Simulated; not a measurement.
# SiRu: a line through a two-coordinate scan

Aim: follow the energy of SiRu (Pm-3m, No. 221; 2 atoms in the cell) along one coordinate, equal normal strain along x, y and z, with the other held at amplitude of mode 4 (221 cm⁻¹) = −0.305 Å.

Method: DFT PBE, scalar-relativistic, plane waves, PAW.

9 further runs of the same task are left out: 9 set aside as unsound or not needed.

## 1. Starting point

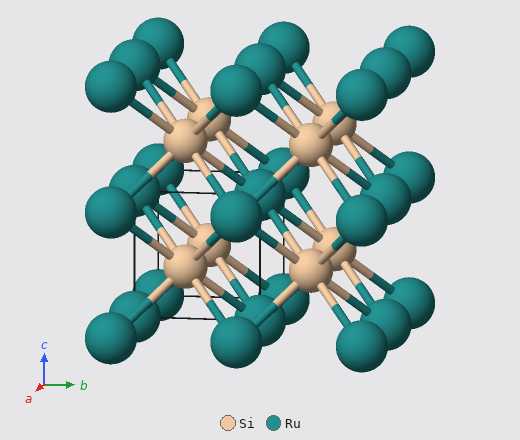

Start, viewed slightly off an axis; silicon light orange, ruthenium teal. 2×2×2 cells are drawn. Atoms on the faces are drawn again on the opposite ones.

Coordinates:

```
Si Ru
1.0
     2.93597    0.00000    0.00000
     0.00000    2.93597    0.00000
     0.00000    0.00000    2.93597
Si Ru
1 1
Direct
  0.50000 0.50000 0.50000
  0.00000 0.00000 0.00000
```

It goes back to an entry of the Materials Project, which need not be the stable form.

It is the result of an earlier relaxation at this level (volume 12.65 Å³/atom; gap on the mesh: none (metal)).

## 2. Plan of the line

The energy is mapped over a normal mode and a strain (zone-centre modes of the cell shown) (x along [1 0 0], y along [0 1 0], z along [0 0 1] of the conventional cell).

First coordinate, amplitude of mode 4 (221 cm⁻¹), largest displacement in the unstrained cell: 11 values from −0.305 Å. Second coordinate, equal normal strain along x, y and z: 7 values from −2.50 %.

Nothing else is relaxed (the pattern is fixed in fractional coordinates). Energies count from the relaxed high-symmetry cell. Points are written as (first, second).

The modes come from a phonon run on the reference cell, made beforehand.

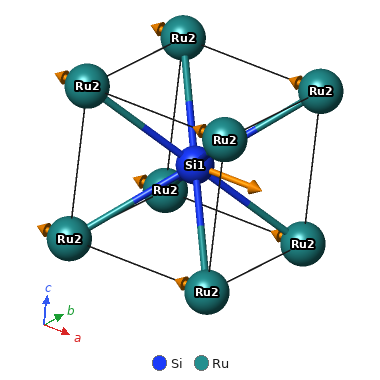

The reference structure; orange arrows give the pattern of the mode.

Displacement patterns for an amplitude of 1 (Å):

| atom | x1 | y1 | z1 |
| --- | --- | --- | --- |
| Si1 | 1.000 | 0.000 | 0.000 |
| Ru2 | -0.278 | 0.000 | 0.000 |

## 3. Grid point (−0.305 Å, −2.50 %)

Input file input.yaml:

```yaml
crystal:
  lattice:
    - [2.8625704857, 0.0, 0.0]
    - [0.0, 2.8625704857, 0.0]
    - [0.0, 0.0, 2.8625704857]
  atoms:
    - { symbol: Si, position: [0.3961160951, 0.5, 0.5] }
    - { symbol: Ru, position: [0.0288669187, 0.0, 0.0] }
basis:
  ecutwfc: 420
kpoints:
  mp_grid: { grid: [16, 16, 16] }
hamiltonian:
  xc: pbe
scf:
  occupations: { method: gaussian, width: 0.15 }
output:
  forces: true
  stress: true
  eigenvalues: true
```

On the command line:

```
$ dft run input.yaml --threads 1 --pin off --max-ram 2048MiB --backend cpu --events-out ev --progress --plain --runs-dir out
```

Output, shortened:

```text
Warning: RAYON_NUM_THREADS=1 ignored (pool sized by the plan → 1); use --threads N
[...]
Pseudopotentials: kind: paw
Pseudopotential: Si, paw, valence charge 4, recommended cutoff 420 eV (normal), Si.paw
Pseudopotential: Ru, paw, valence charge 16, recommended cutoff 420 eV (normal), Ru.paw
Functional definition: PBE
[...]
Crystal: 2 atoms, lattice volume = 23.457 Å³
Basis set: ecut = 420 eV, 461 PW (Γ), exchange–correlation on 40×40×40 points (8 copies of the dense FFT grid, shifted against one another)
Bands: 14, of which v1, the nominal top of the filled ones, is band 10 counted from 1 (9 counted from 0)
Symmetry: 8 space group operations
Space group: P4mm (ITA 99), of the structure as read, at distance tolerance 2.9e-5 Å
k-points: 405 of 4096 (time reversal used)
[...]
SCF iter   1: F=—  HF=-6515.084878 eV  |F-HF|=—  |Δ(HF+E_count)|=         —  Δρ=6.44e-3  dr2=6.55e-3  ethr=1.77e-3  ⟨swp⟩=5.1  Hψ=32306  notcnv=0
[...]
SCF iter   6: F=-6515.081037 eV  HF=-6515.081037 eV  |F-HF|=1.63e-9  |Δ(HF+E_count)|=   4.11e-8  Δρ=4.92e-6  dr2=4.25e-9  ethr=5.00e-10  ⟨swp⟩=4.3  Hψ=20361  notcnv=0
[...]
SCF converged after 6 iterations
Free energy (F): -6515.081037 eV
[...]
E sigma→0 (E₀):  -6515.079783 eV
Entropy (-TS):   -0.002507 eV (-1.254 meV/atom)
Fermi energy:    21.235088 eV
[...]
--- Forces (eV/Å), atoms counted from 1 ---
  atom   1  Si     3.10058833     0.00000000     0.00000000
  atom   2  Ru    -3.10061961     0.00000000     0.00000000
[...]
--- Stress (GPa, compression-positive) ---
       30.875605      -0.000000       0.000000
       -0.000000      43.334954       0.000000
        0.000000       0.000000      43.334954
  P = ⅓ Tr σ = 39.1818 GPa (391.818 kbar)
--- Band table (eV; the first three rows and the last of 405) ---
  k-point 0: bands = ["-52.0819", "-22.0881", "-22.0881", "-21.9393", "7.3409", "15.0282", "15.1615", "19.5447", "19.7798", "19.7798", "24.1107", "24.1107", "24.5855", "29.8966"]
[...]
```

It took 10 s on 1 thread of Arm Neoverse V1, shared host; peak memory 0.42 GiB.

On the map this point reads 0.671 eV.

## 4. Point (−0.305 Å, −1.67 %)

input.yaml: that of step 3 with these lines changed.

```diff
@@ -2,5 +2,5 @@
   lattice:
-    - [2.8625704857, 0.0, 0.0]
-    - [0.0, 2.8625704857, 0.0]
-    - [0.0, 0.0, 2.8625704857]
+    - [2.8869390344, 0.0, 0.0]
+    - [0.0, 2.8869390344, 0.0]
+    - [0.0, 0.0, 2.8869390344]
   atoms:
```

On the command line:

```
$ dft run input.yaml --threads 1 --pin off --max-ram 2048MiB --backend cpu --events-out ev --progress --plain --runs-dir out
```

Output, shortened:

```text
[...]
SCF converged after 6 iterations
Free energy (F): -6515.210275 eV
[...]
E sigma→0 (E₀):  -6515.208928 eV
Entropy (-TS):   -0.002694 eV (-1.347 meV/atom)
Fermi energy:    20.582179 eV
[...]
--- Forces (eV/Å), atoms counted from 1 ---
  atom   1  Si     2.77845601     0.00000000     0.00000000
  atom   2  Ru    -2.77850290     0.00000000     0.00000000
[...]
--- Stress (GPa, compression-positive) ---
       22.547686      -0.000000       0.000000
       -0.000000      33.080361       0.000000
        0.000000       0.000000      33.080361
  P = ⅓ Tr σ = 29.5695 GPa (295.695 kbar)
--- Band table (eV; the first three rows and the last of 405) ---
  k-point 0: bands = ["-52.6540", "-22.6608", "-22.6608", "-22.5166", "6.9337", "14.6232", "14.7432", "18.9693", "19.1879", "19.1879", "23.4257", "23.4257", "23.9202", "29.1288"]
[...]
```

It took 11 s on 1 thread of Arm Neoverse V1, shared host; peak memory 0.43 GiB.

That is 0.542 eV from the zero.

## 5. Point (−0.305 Å, 0.00 %)

input.yaml: that of step 4 with these lines changed.

```diff
@@ -2,5 +2,5 @@
   lattice:
-    - [2.8869390344, 0.0, 0.0]
-    - [0.0, 2.8869390344, 0.0]
-    - [0.0, 0.0, 2.8869390344]
+    - [2.9359697289, 0.0, 0.0]
+    - [0.0, 2.9359697289, 0.0]
+    - [0.0, 0.0, 2.9359697289]
   atoms:
@@ -20 +20,5 @@
   eigenvalues: true
+  write_density: true
+  write_potential: true
+  elf: true
+  volumetric_format: npy
```

On the command line:

```
$ dft run input.yaml --threads 1 --pin off --max-ram 2048MiB --backend cpu --events-out ev --progress --plain --runs-dir out
```

Output, shortened:

```text
[...]
SCF converged after 6 iterations
Free energy (F): -6515.374049 eV
[...]
E sigma→0 (E₀):  -6515.372556 eV
Entropy (-TS):   -0.002986 eV (-1.493 meV/atom)
Fermi energy:    19.330082 eV
[...]
--- Forces (eV/Å), atoms counted from 1 ---
  atom   1  Si     2.18797028     0.00000000     0.00000000
  atom   2  Ru    -2.18796048     0.00000000     0.00000000
[...]
--- Stress (GPa, compression-positive) ---
        8.457360      -0.000000       0.000000
       -0.000000      15.630541       0.000000
        0.000000       0.000000      15.630541
  P = ⅓ Tr σ = 13.2395 GPa (132.395 kbar)
--- Band table (eV; the first three rows and the last of 405) ---
  k-point 0: bands = ["-53.7561", "-23.7629", "-23.7629", "-23.6273", "6.1592", "13.8393", "13.9346", "17.8624", "18.0512", "18.0512", "22.1108", "22.1108", "22.6398", "27.6435"]
[...]
```

It took 16 s on 1 thread of Arm Neoverse V1, shared host; peak memory 0.42 GiB.

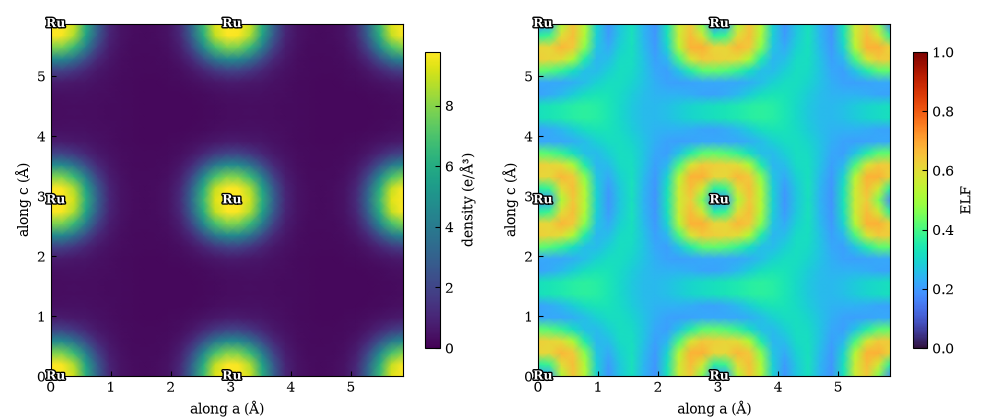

Density (left) and ELF (right) in a lattice plane of the grid's cell (edges 2.94 and 2.94 Å, at 0.000 of the third edge), which holds Ru. Only atoms in the plane are labelled. Both are smooth fields of the valence electrons: close to the nuclei they are not physical.

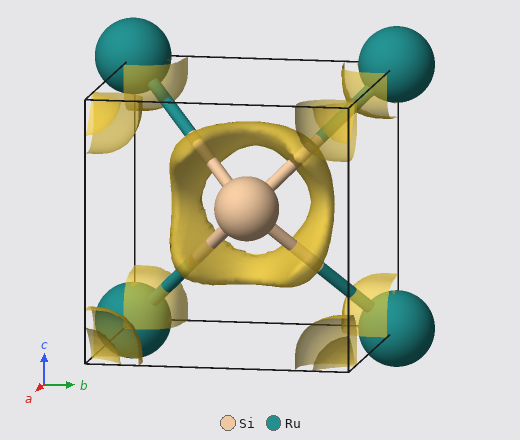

Surface of ELF = 0.62, drawn in one cell.

Outside the cores ELF peaks at 0.68 on the Si–Ru line, 0.9 Å from Si.

Energy on the map's scale: 0.378 eV.

## 6. Point (−0.305 Å, 0.83 %)

Input file input.yaml:

```yaml
crystal:
  lattice:
    - [2.9603382776, 0.0, 0.0]
    - [0.0, 2.9603382776, 0.0]
    - [0.0, 0.0, 2.9603382776]
  atoms:
    - { symbol: Si, position: [0.3961160951, 0.5, 0.5] }
    - { symbol: Ru, position: [0.0288669187, 0.0, 0.0] }
basis:
  ecutwfc: 420
kpoints:
  mp_grid: { grid: [16, 16, 16] }
hamiltonian:
  xc: pbe
scf:
  occupations: { method: gaussian, width: 0.15 }
output:
  forces: true
  stress: true
  eigenvalues: true
```

On the command line:

```
$ dft run input.yaml --threads 1 --pin off --max-ram 2048MiB --backend cpu --events-out ev --progress --plain --runs-dir out
```

Output, shortened:

```text
Warning: RAYON_NUM_THREADS=1 ignored (pool sized by the plan → 1); use --threads N
[...]
Pseudopotentials: kind: paw
Pseudopotential: Si, paw, valence charge 4, recommended cutoff 420 eV (normal), Si.paw
Pseudopotential: Ru, paw, valence charge 16, recommended cutoff 420 eV (normal), Ru.paw
Functional definition: PBE
[...]
Crystal: 2 atoms, lattice volume = 25.943 Å³
Basis set: ecut = 420 eV, 485 PW (Γ), exchange–correlation on 40×40×40 points (8 copies of the dense FFT grid, shifted against one another)
Bands: 14, of which v1, the nominal top of the filled ones, is band 10 counted from 1 (9 counted from 0)
Symmetry: 8 space group operations
Space group: P4mm (ITA 99), of the structure as read, at distance tolerance 3.0e-5 Å
k-points: 405 of 4096 (time reversal used)
[...]
the search or the solves at the SCF's close seem to have found levels that the self-consistency loop had missed (the run counts 1). By its estimate they hold under 1e-12 electrons; where the run keeps them, the occupations were computed again with them
[...]
SCF converged after 6 iterations
Free energy (F): -6515.412759 eV
[...]
E sigma→0 (E₀):  -6515.411231 eV
Entropy (-TS):   -0.003055 eV (-1.528 meV/atom)
Fermi energy:    18.737453 eV
[...]
--- Forces (eV/Å), atoms counted from 1 ---
  atom   1  Si     1.92148988     0.00000000     0.00000000
  atom   2  Ru    -1.92145415     0.00000000     0.00000000
[...]
--- Stress (GPa, compression-positive) ---
        2.615436      -0.000000       0.000000
       -0.000000       8.347786       0.000000
        0.000000       0.000000       8.347786
  P = ⅓ Tr σ = 6.4370 GPa (64.370 kbar)
--- Band table (eV; the first three rows and the last of 405) ---
  k-point 0: bands = ["-54.2803", "-24.2867", "-24.2867", "-24.1549", "5.7951", "13.4646", "13.5485", "17.3364", "17.5119", "17.5119", "21.4872", "21.4872", "22.0309", "26.9320"]
[...]
```

It took 15 s on 1 thread of Arm Neoverse V1, shared host; peak memory 0.44 GiB.

That is 0.339 eV from the zero.

## 7. The run at (−0.305 Å, 1.67 %)

input.yaml: that of step 6 with these lines changed.

```diff
@@ -2,5 +2,5 @@
   lattice:
-    - [2.9603382776, 0.0, 0.0]
-    - [0.0, 2.9603382776, 0.0]
-    - [0.0, 0.0, 2.9603382776]
+    - [2.9850004234, 0.0, 0.0]
+    - [0.0, 2.9850004234, 0.0]
+    - [0.0, 0.0, 2.9850004234]
   atoms:
```

On the command line:

```
$ dft run input.yaml --threads 1 --pin off --max-ram 2048MiB --backend cpu --events-out ev --progress --plain --runs-dir out
```

Output, shortened:

```text
Warning: RAYON_NUM_THREADS=1 ignored (pool sized by the plan → 1); use --threads N
[...]
Pseudopotentials: kind: paw
Pseudopotential: Si, paw, valence charge 4, recommended cutoff 420 eV (normal), Si.paw
Pseudopotential: Ru, paw, valence charge 16, recommended cutoff 420 eV (normal), Ru.paw
Functional definition: PBE
[...]
Crystal: 2 atoms, lattice volume = 26.597 Å³
Basis set: ecut = 420 eV, 485 PW (Γ), exchange–correlation on 40×40×40 points (8 copies of the dense FFT grid, shifted against one another)
Bands: 14, of which v1, the nominal top of the filled ones, is band 10 counted from 1 (9 counted from 0)
Symmetry: 8 space group operations
Space group: P4mm (ITA 99), of the structure as read, at distance tolerance 3.0e-5 Å
k-points: 405 of 4096 (time reversal used)
[...]
SCF iter   1: F=—  HF=-6515.426986 eV  |F-HF|=—  |Δ(HF+E_count)|=         —  Δρ=4.96e-3  dr2=3.12e-3  ethr=1.77e-3  ⟨swp⟩=5.1  Hψ=31848  notcnv=0
[...]
SCF iter   6: F=-6515.426278 eV  HF=-6515.426278 eV  |F-HF|=6.28e-11  |Δ(HF+E_count)|=   6.30e-9  Δρ=2.17e-6  dr2=5.86e-10  ethr=2.11e-10  ⟨swp⟩=2.0  Hψ=20761  notcnv=0
[...]
SCF converged after 6 iterations
Free energy (F): -6515.426278 eV
[...]
E sigma→0 (E₀):  -6515.424741 eV
Entropy (-TS):   -0.003076 eV (-1.538 meV/atom)
Fermi energy:    18.157258 eV
[...]
--- Forces (eV/Å), atoms counted from 1 ---
  atom   1  Si     1.66880857     0.00000000     0.00000000
  atom   2  Ru    -1.66881693     0.00000000     0.00000000
[...]
--- Stress (GPa, compression-positive) ---
       -2.611971      -0.000000       0.000000
       -0.000000       1.799449       0.000000
        0.000000       0.000000       1.799449
  P = ⅓ Tr σ = 0.3290 GPa (3.290 kbar)
--- Band table (eV; the first three rows and the last of 405) ---
  k-point 0: bands = ["-54.7956", "-24.8014", "-24.8014", "-24.6731", "5.4397", "13.0949", "13.1681", "16.8198", "16.9827", "16.9827", "20.8754", "20.8754", "21.4323", "26.2278"]
[...]
```

Wall time 11 s (1 thread of Arm Neoverse V1, shared host); peak memory 0.44 GiB.

That is 0.326 eV from the zero.

## 8. Grid point (−0.305 Å, 2.50 %)

input.yaml: that of step 7 with these lines changed.

```diff
@@ -2,5 +2,5 @@
   lattice:
-    - [2.9850004234, 0.0, 0.0]
-    - [0.0, 2.9850004234, 0.0]
-    - [0.0, 0.0, 2.9850004234]
+    - [3.0093689721, 0.0, 0.0]
+    - [0.0, 3.0093689721, 0.0]
+    - [0.0, 0.0, 3.0093689721]
   atoms:
```

On the command line:

```
$ dft run input.yaml --threads 1 --pin off --max-ram 2048MiB --backend cpu --events-out ev --progress --plain --runs-dir out
```

Output, shortened:

```text
[...]
SCF converged after 6 iterations
Free energy (F): -6515.416426 eV
[...]
E sigma→0 (E₀):  -6515.414891 eV
Entropy (-TS):   -0.003070 eV (-1.535 meV/atom)
Fermi energy:    17.602950 eV
[...]
--- Forces (eV/Å), atoms counted from 1 ---
  atom   1  Si     1.43505560     0.00000000     0.00000000
  atom   2  Ru    -1.43509518     0.00000000     0.00000000
[...]
--- Stress (GPa, compression-positive) ---
       -7.164644      -0.000000       0.000000
       -0.000000      -3.933006       0.000000
        0.000000       0.000000      -3.933006
  P = ⅓ Tr σ = -5.0102 GPa (-50.102 kbar)
--- Band table (eV; the first three rows and the last of 405) ---
  k-point 0: bands = ["-55.2899", "-25.2950", "-25.2950", "-25.1700", "5.1009", "12.7390", "12.8021", "16.3243", "16.4756", "16.4756", "20.2890", "20.2890", "20.8574", "25.5457"]
[...]
```

Wall time 13 s (1 thread of Arm Neoverse V1, shared host); peak memory 0.45 GiB.

Energy on the map's scale: 0.335 eV.

## 9. What came out

| equal normal strain along x, y and z (%) | step | energy (eV) | slope (eV per %) | pressure (GPa) | largest force on an atom (eV/Å) |
| --- | --- | --- | --- | --- | --- |
| −2.50 | 3 | 0.671 | −0.18 | 39.2 | 3.10 |
| −1.67 | 4 | 0.542 | −0.14 | 29.6 | 2.78 |
| −0.83 | – | 0.444 | −0.10 | 20.9 | 2.47 |
| 0.00 | 5 | 0.378 | −0.06 | 13.2 | 2.19 |
| 0.83 | 6 | 0.339 | −0.03 | 6.4 | 1.92 |
| 1.67 | 7 | 0.326 | 0.00 | 0.3 | 1.67 |
| 2.50 | 8 | 0.335 | 0.02 | −5.0 | 1.44 |

Energies count from the relaxed high-symmetry cell. Rows without a step come from runs not printed here or follow by symmetry. Slopes come from the forces (and the stress, where the cell changes), not from differences of energies.

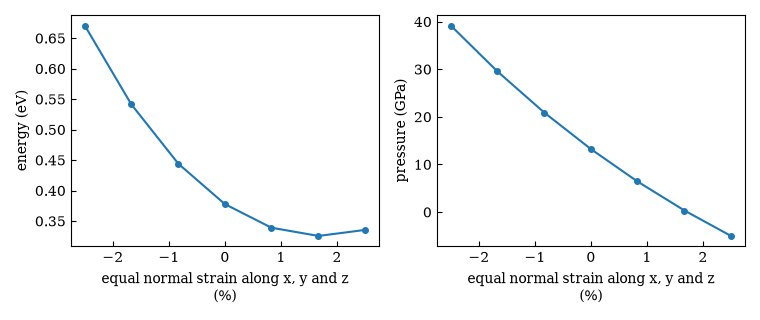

Energy and pressure along the line.

**Reading.** Along the line the energy is lowest at 1.67 %, 0.326 eV from the zero. Energies and slopes round the minimum, fitted together, put the minimum at 1.719 %, with a curvature of about 0.033 eV per %². The highest point computed, at −2.50 %, lies 0.345 eV above the lowest. This is one cut through a surface in two coordinates; the map's lowest point lies off it. A rigid map gives upper bounds: relaxing the other coordinates can only lower a point.
